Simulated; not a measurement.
# Monolayer H-TaSe2: surface electronic structure

How far below the vacuum do the levels of monolayer H-TaSe2 lie, and where along the normal do they sit? The plain 1×1 cell leaves out the charge-density wave that the real sheet forms. Spin–orbit coupling is left out of the bands unless a step names it.

From the literature, measured:
- Band energy, lower non-dispersive band, below Fermi level: 0.9 eV (ARPES; MBE-grown monolayer on bilayer graphene; 10 K; Weak non-dispersive state, seen in the graphene K-point spectrum and overlapping graphene pi bands; charge density wave phase). “Controlling structure and interfacial interaction of monolayer TaSe2 on bilayer graphene”, 2024, pmc:11018566.
- Band energy, first non-dispersive CDW state, below Fermi level: 0.3 eV (ARPES; MBE monolayer on bilayer graphene; Weak non-dispersive feature seen near graphene K point, overlapping graphene pi bands; charge-density-wave phase on a substrate.). “Controlling structure and interfacial interaction of monolayer TaSe2 on bilayer graphene”, 2024, arxiv:2407.19207.

Method: DFT, LDA, plane-wave PAW, default files, scalar-relativistic.

## 1. The structure

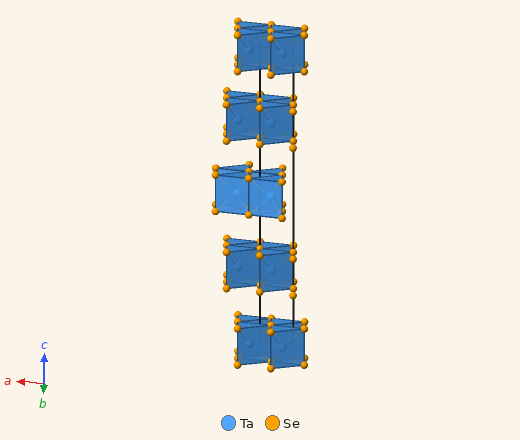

The cell as given, from a free direction (tantalum blue, selenium orange). 2×2×1 cells are drawn. Bonds to atoms that aren't drawn are left out. Some periodic images of atoms are drawn too.

## 2. The crystal that the slab is cut from

The crystal itself, as given and without relaxation, is the reference for what the surface changes.

The input, input.yaml:

```yaml
crystal:
  lattice:
    - [3.4742769071, 0.0, 0.0]
    - [-1.7371384535, 3.0088120613, 0.0]
    - [0.0, 0.0, 26.90100796]
  atoms:
    - { symbol: Ta, position: [0.6666666667, 0.3333333333, 0.5] }
    - { symbol: Ta, position: [0.3333333333, 0.6666666667, 0.0] }
    - { symbol: Ta, position: [0.6666666667, 0.3333333333, 0.7512388] }
    - { symbol: Ta, position: [0.6666666667, 0.3333333333, 0.2487612] }
    - { symbol: Se, position: [0.6666666667, 0.3333333333, 0.06181272] }
    - { symbol: Se, position: [0.0, 0.0, 0.81315671] }
    - { symbol: Se, position: [0.6666666667, 0.3333333333, 0.93818728] }
    - { symbol: Se, position: [0.0, 0.0, 0.18684329] }
    - { symbol: Se, position: [0.3333333333, 0.6666666667, 0.56194173] }
    - { symbol: Se, position: [0.3333333333, 0.6666666667, 0.43805827] }
    - { symbol: Se, position: [0.0, 0.0, 0.68936135] }
    - { symbol: Se, position: [0.0, 0.0, 0.31063865] }
kpoints:
  mp_grid: { grid: [12, 12, 2] }
scf:
  occupations: { method: fermi_dirac, width: 0.05 }
  n_extra_bands: 12
hamiltonian:
  xc: lda
  pseudopotentials: { kind: paw }
output:
  forces: true
  stress: true
  efg: { contact_densities: true }
  dos:
    projected: true
    de: 0.05
    e_range: [-30, 12]
    nscf_kmesh: { grid: [18, 18, 2] }
```

Run with:

```console
$ dft run input.yaml --threads 2 --pin off --max-ram 4096MiB --backend cpu --events-out ev --progress --plain --runs-dir out
```

Numbers of over 12 decimals in the logs are rounded to 6 here.

The log of the run:

```text
scf.n_extra_bands = 12 over 90 filled bands (N_el = 180.0): the run solves 102 bands
Ta: output.efg is read without spin–orbit coupling, which moves field gradients at and beside such atoms by some per cent and up to a factor of two; PAW files take it under magnetization.noncollinear and magnetization.spin_orbit
Engine: dft, aarch64-unknown-linux-gnu
Pseudopotentials: kind: paw
Pseudopotential: Ta, paw, valence charge 13, recommended cutoff 420 eV (normal), Ta.paw
Pseudopotential: Se, paw, valence charge 16, recommended cutoff 420 eV (normal), Se.paw
Functional definition: SPW92
  exchange = slater_x
  correlation = pw_c
Crystal: 12 atoms, lattice volume = 281.208 Å³
Basis set: ecut = 420 eV, 5507 PW (Γ)
Bands: 102, of which v1, the nominal top of the filled ones, is band 90 counted from 1 (89 counted from 0)
Symmetry: 12 space group operations
Space group: P-6m2 (ITA 187), of the structure as read, at distance tolerance 6.6e-5 Å
k-points: 38 of 288 (time reversal used)
Non-local potential: Ta, projectors of the file, l = 0: 3, l = 1: 2, l = 2: 2, l = 3: 1
Non-local potential: Se, projectors of the file, l = 0: 2, l = 1: 2, l = 2: 3, l = 3: 1
PAW form: soft (Blöchl's): semilocal exchange-correlation on the pseudo side does not see the compensation charge
PAW frozen core: Ta, regenerated for the run's functional, and the local potential with it (the file was generated under x = pbe(κ = 0.804, μ = 0.219515), c = pbe(β = 0.066725))
PAW frozen core: Se, regenerated for the run's functional, and the local potential with it (the file was generated under x = pbe(κ = 0.804, μ = 0.219515), c = pbe(β = 0.066725))
PAW one-centre angular grid: Ta, 590 points (default); XC on 64 Gauss nodes
PAW one-centre angular grid: Se, 590 points (default); XC on 64 Gauss nodes
Initial density: superposition of atomic densities (neutral atoms: chi_scale 0, normalization atom), corrected by the library's trained network
Initial wavefunctions: pseudopotential atomic-orbital guess
Functional: x = slater, c = lda
SCF iter   1: F=—  HF=-81806.195849 eV  |F-HF|=—  |Δ(HF+E_count)|=         —  Δρ=5.31e-3  dr2=5.59e-2  ethr=1.77e-3  ⟨swp⟩=5.3  Hψ=13655  notcnv=0  defer=91
preconditioner: auto → LDOS  [metal: Δε(μ)=0.022 eV  Ē_g=7.617 eV  σ=0.050 eV  W_gap=0.11  n_scr=98 (ndim 8)  ℏωp=18.3 eV  f_vac=0.103  D(μ)=9.84/eV (n_scr^D=98)  β→1.0]
SCF iter   2: F=—  HF=-81806.201420 eV  |F-HF|=—  |Δ(HF+E_count)|=   5.57e-3  Δρ=8.90e-4  dr2=2.11e-3  ethr=3.11e-5  ⟨swp⟩=2.8  Hψ=8314  notcnv=0  defer=108
SCF iter   3: F=—  HF=-81806.200927 eV  |F-HF|=—  |Δ(HF+E_count)|=   4.93e-4  Δρ=3.58e-4  dr2=5.59e-4  ethr=1.17e-6  ⟨swp⟩=2.0  Hψ=7027  notcnv=0  defer=108
SCF iter   4: F=—  HF=-81806.200741 eV  |F-HF|=—  |Δ(HF+E_count)|=   1.86e-4  Δρ=1.68e-4  dr2=6.06e-5  ethr=3.11e-7  ⟨swp⟩=2.0  Hψ=7033  notcnv=0  defer=108
SCF iter   5: F=—  HF=-81806.200813 eV  |F-HF|=—  |Δ(HF+E_count)|=   7.22e-5  Δρ=5.20e-5  dr2=6.48e-6  ethr=3.37e-8  ⟨swp⟩=2.0  Hψ=5048  notcnv=0  defer=108
SCF iter   6: F=—  HF=-81806.200815 eV  |F-HF|=—  |Δ(HF+E_count)|=   1.68e-6  Δρ=1.65e-5  dr2=6.79e-7  ethr=3.60e-9  ⟨swp⟩=2.0  Hψ=4759  notcnv=0  defer=108
SCF iter   7: F=-81806.200815 eV  HF=-81806.200815 eV  |F-HF|=4.90e-8  |Δ(HF+E_count)|=   9.85e-8  Δρ=3.33e-6  dr2=7.33e-8  ethr=5.56e-11  ⟨swp⟩=9.0  Hψ=16629  notcnv=0
SCF 1 converged in 7 iterations: F = -81806.200815 eV  dr2 = 7.33e-8
  greatest PAW one-centre occupation: 1.000 electrons in one spin orbital (limit 2), on the Ta atom at site 1 (counted from 0), in its partial waves of l = 0
NSCF: frozen V_eff on 74 k-points
SCF converged after 7 iterations
Free energy (F): -81806.200815 eV
Harris-Foulkes:  -81806.200815 eV  (|F-HF|=4.90e-8)
Internal energy: -81806.118585 eV  (E = F + TS)
E sigma→0 (E₀):  -81806.159700 eV
Entropy (-TS):   -0.082229 eV (-6.852 meV/atom)
Fermi energy:    9.771354 eV
--- Per-component energies (eV) ---
  E_band       = -3739.647939
  E_kinetic    = 2415.569511
  E_local      = -24229.147425  (includes V_loc(G=0)·N_el)
  E_nonlocal   = -4633.793914
  E_hartree    = 11538.361326
  E_xc         = -1696.247219
  E_vxc        = -1604.526213  (∫ρ·V_xc dr)
  E_paw        = -47210.752082  (= ΣΔE_a)
  E_vpaw       = 1235.522804  (= ΣTr[D̂ρ^β])
  E_aug_tail   = -0.004173  (compensation charges beyond the density's cutoff)
  E_ewald      = -18008.879119
  E_core_change = 18.774509  (= ΣΔE_core)
  E_smearing   = -0.082229  (= −TS)
  E_closure    = 0.000000  (closes the sum)
  Σ components = -81806.200815   (vs F -81806.200815, Δ=0.00e0)
--- Forces (eV/Å), atoms counted from 1 ---
  atom   1  Ta    -0.00000000     0.00000000     0.00000000
  atom   2  Ta     0.00000000    -0.00000000     0.00000000
  atom   3  Ta    -0.00000000    -0.00000000    -0.02080344
  atom   4  Ta    -0.00000000    -0.00000000     0.02080344
  atom   5  Se     0.00000000    -0.00000000    -0.35156353
  atom   6  Se    -0.00000000    -0.00000000    -0.38798210
  atom   7  Se     0.00000000    -0.00000000     0.35156353
  atom   8  Se     0.00000000    -0.00000000     0.38798210
  atom   9  Se    -0.00000000     0.00000000    -0.40819529
  atom  10  Se    -0.00000000     0.00000000     0.40819529
  atom  11  Se     0.00000000    -0.00000000     0.40208850
  atom  12  Se    -0.00000000    -0.00000000    -0.40208850
  max |Σ_I F_I| component: 1.09e-16 eV/Å
--- Stress (GPa, compression-positive) ---
       -5.931088       0.000000       0.000000
        0.000000      -5.931088       0.000000
        0.000000       0.000000      -4.809770
  P = ⅓ Tr σ = -5.5573 GPa (-55.573 kbar)
--- PAW observables at the nuclei: V_zz in 10²¹ V/m², potentials from the cell's mean, atoms counted from 1 ---
  atom   1  Ta V_zz =   -17.911108   η = 0.0000   by run symmetry: allowed
            electrostatic potential = -14487.793615 V   contact ρ = 8123649.768916 e/Å³
  atom   2  Ta V_zz =   -18.001235   η = 0.0000   by run symmetry: allowed
            electrostatic potential = -14487.810666 V   contact ρ = 8123650.197158 e/Å³
  atom   3  Ta V_zz =   -17.784667   η = 0.0000   by run symmetry: allowed
            electrostatic potential = -14487.804123 V   contact ρ = 8123649.819495 e/Å³
  atom   4  Ta V_zz =   -17.784667   η = 0.0000   by run symmetry: allowed
            electrostatic potential = -14487.804123 V   contact ρ = 8123649.819495 e/Å³
  atom   5  Se V_zz =    -7.129109   η = 0.0000   by run symmetry: allowed
            electrostatic potential = -4713.198956 V   contact ρ = 261628.841050 e/Å³
  atom   6  Se V_zz =    -6.654887   η = 0.0000   by run symmetry: allowed
            electrostatic potential = -4713.195436 V   contact ρ = 261628.951486 e/Å³
  atom   7  Se V_zz =    -7.129109   η = 0.0000   by run symmetry: allowed
            electrostatic potential = -4713.198956 V   contact ρ = 261628.841050 e/Å³
  atom   8  Se V_zz =    -6.654887   η = 0.0000   by run symmetry: allowed
            electrostatic potential = -4713.195436 V   contact ρ = 261628.951486 e/Å³
  atom   9  Se V_zz =    -6.733969   η = 0.0000   by run symmetry: allowed
            electrostatic potential = -4713.185321 V   contact ρ = 261628.889893 e/Å³
  atom  10  Se V_zz =    -6.733969   η = 0.0000   by run symmetry: allowed
            electrostatic potential = -4713.185321 V   contact ρ = 261628.889893 e/Å³
  atom  11  Se V_zz =    -6.650942   η = 0.0000   by run symmetry: allowed
            electrostatic potential = -4713.187794 V   contact ρ = 261628.834941 e/Å³
  atom  12  Se V_zz =    -6.650942   η = 0.0000   by run symmetry: allowed
            electrostatic potential = -4713.187794 V   contact ρ = 261628.834941 e/Å³
--- Band table (eV; the first three rows and the last of 38) ---
  k-point 0: bands = [... 86 lower, 8.8799, 9.3508, 10.1440, 10.7177, 10.7223, 10.9329, 12.8737, 12.8737, ... 8 higher]
  k-point 1: bands = [... 86 lower, 8.9014, 8.9542, 10.4120, 10.4208, 10.8757, 10.8914, 12.8764, 12.8764, ... 8 higher]
  k-point 2: bands = [... 86 lower, 8.8966, 9.4631, 10.1313, 10.5856, 10.5927, 10.7480, 12.6534, 12.7314, ... 8 higher]
  k-point 37: bands = [... 86 lower, 8.0794, 8.1495, 10.4138, 10.4150, 10.4170, 10.4242, 11.7835, 11.7859, ... 8 higher]
```

It took 3.3 min on 2 threads of Arm Neoverse V2, shared host; peak memory 1.4 GiB; 6.7 min of CPU time.

Numbers from this step:

- free energy: -81806.2008 eV
- energy at zero smearing: -81806.1597 eV
- smearing term TS: 0.08223 eV
- Fermi energy: 9.771 eV
- symmetry operations: 12
- pressure: -5.557 GPa
- zero of energy: Fermi level
- share of occupied states in no projected shell: 0.0104 of the occupied states in the window
- DOS at the Fermi level: 10.81 states/eV/cell

Recipe: projected DOS times atomic cross section and asymmetry factor (unpolarised light, 45° from the beam), occupied states only, Fermi edge at 300 K, a Lorentzian width of 0.2 eV growing by 0.03 eV per eV of binding energy, and a resolution of 0.45 eV. The files freeze Ta 4f, so the spectra stop above those lines. Curves are cut 10 eV under the photon energy, above any shell that the free atom's threshold puts out of reach, or at the lower edge of the window: 15.6 eV at 40.8 eV, 15.6 eV at 250 eV, 15.6 eV at 1486.7 eV and 15.6 eV at 8047.8 eV. Matrix elements of the solid and inelastic losses aren't modelled, nor non-dipole terms, which matter above 3 keV.

Share of each shell in the spectrum's area (%), by photon energy:

```
shell  40.8 eV  250 eV  1486.7 eV  8047.8 eV
Ta 6s      0.1     0.9        0.9        2.6
Ta 5d     79.5    12.9       33.8       25.8
Se 4s      3.3    31.0       24.8       44.0
Se 4p     16.9    55.2       40.3       27.3
```

Cross sections used, in Mb an electron:

```
shell  40.8 eV  250 eV  1486.7 eV  8047.8 eV
Ta 6s    0.013  0.0031     2.3e-4     1.1e-5
Ta 5d      1.4  0.0054     0.0012     1.6e-5
Se 4s    0.075   0.020     0.0011     3.3e-5
Se 4p     0.14   0.014     6.9e-4     7.5e-6
```

At the Fermi level the DOS is 10.81 states/eV a cell, and on the broadened curves Ta 5d holds 74 % of the total there.

(Part 1 of 4 ends here.)

[Logs are printed without paths, hosts, clocks, repeated set-up lines and the standing remarks that a program may print on its own settings, such as how far it seeks lower states.]

[Hosts, paths, dates, database ids (printed as entryN), source tags and the programs' standing remarks are cut or masked in the printed files.]

[Maps of the electrostatic potential energy from the program leave out the sawtooth potential of an applied field or a dipole correction, so their vacuum need not be flat; work functions include it.]
